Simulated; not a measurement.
# MnH₂SO₅: which moments are parallel?

MnH₂SO₅ (space group C2/c, No. 15). Collinear spins, PBEsol+U. Red arrows stand for moments up, blue ones for moments down; the arrows' direction in space is only a way to draw them. Other atoms are drawn small. Thin lines mark a cell that repeats in the calculation.

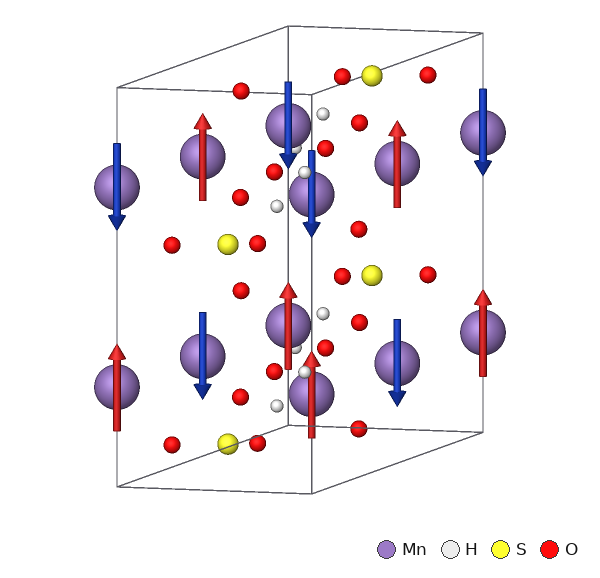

The Mn atoms carry 4.21 μB each, as the program attributes them to the atoms. Counted once each, as many moments point up as down, so the order is antiferromagnetic; the picture shows some atoms more than once. Seen from any one Mn atom, both Mn at 3.96 Å are antiparallel; of the 4 Mn at 5.23 Å, 2 are parallel and 2 antiparallel; of the 4 Mn at 5.46 Å, 2 are parallel and 2 antiparallel. One run doesn't tell whether another order has a lower energy.

Measured cost: 4.8 s on 1 × NVIDIA GB200 (shared by up to 2 runs) with 32 threads of Arm Neoverse V2, shared host (SCF, PBEsol+U, spin-polarised, MnH2SO5, 36 atoms, k-mesh 6×3×6, cutoff 420 eV).
